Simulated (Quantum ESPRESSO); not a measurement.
# Phonon branches of KF

KF (space group Pm3̄m, No. 221), with a = 3.081 Å. Frequencies computed with LDA in Quantum ESPRESSO by density-functional perturbation theory on 4 × 4 × 4 wavevectors (a plane-wave cutoff of 680 eV and 8 × 8 × 8 k-points), at the computed lattice constants.

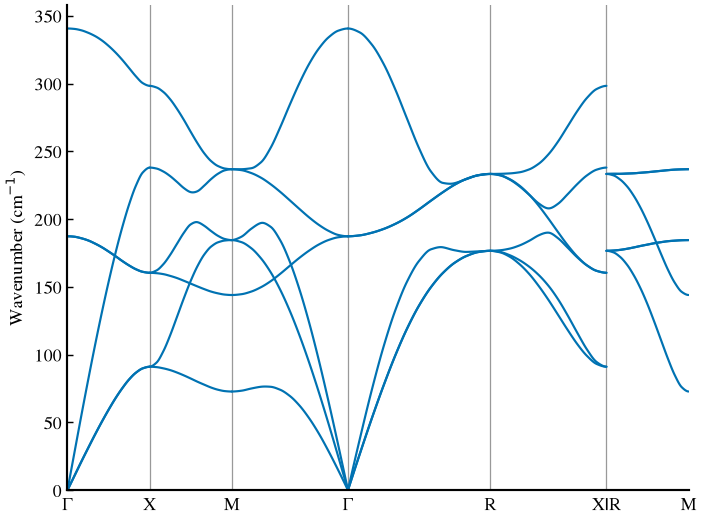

## Read from the plot

1. How many atoms does the primitive cell hold, judging by the number of branches?
2. Which of the acoustic branches coincide along a line from Γ?
3. What do the slopes of the acoustic branches at Γ tell?
4. What is the highest frequency on the path, in cm⁻¹ and in meV?

## Answers

1. Two: there are 6 branches, three for each atom.
2. Along Γ–X, for example, the two lowest branches coincide: they are the transverse acoustic pair, which reaches 91.1 cm⁻¹ at X.
3. The slopes of the acoustic branches next to Γ give speeds of sound towards X of 2.3 km/s for the two transverse waves and 6.0 km/s for the longitudinal one.
4. 341 cm⁻¹, which is 42.2 meV.

This is not the usual form of KF, which has the space group Fm3̄m.

Wall times in the study that this comes from, which may hold more runs than are used here (LDA, KF, 2 atoms, k-mesh 8×8×8, cutoff 50 Ry), on shared hosts:

| program | run | q-mesh | hardware | wall time |
| --- | --- | --- | --- | --- |
| Quantum ESPRESSO's pw.x | SCF | – | 2 MPI ranks of Arm Neoverse V2 | 5.6 s |
| Quantum ESPRESSO's ph.x | phonons by linear response | 4×4×4 | 2 MPI ranks of Arm Neoverse V2 | 25 min |
| Quantum ESPRESSO's matdyn.x | phonon dispersion | 4×4×4 | 1 thread of Arm Neoverse V2 | 0.51 s |

Each time is that of one step. Some steps read the files of earlier runs, which need not all be listed here.

[This study's Quantum ESPRESSO runs used version 7.5.]
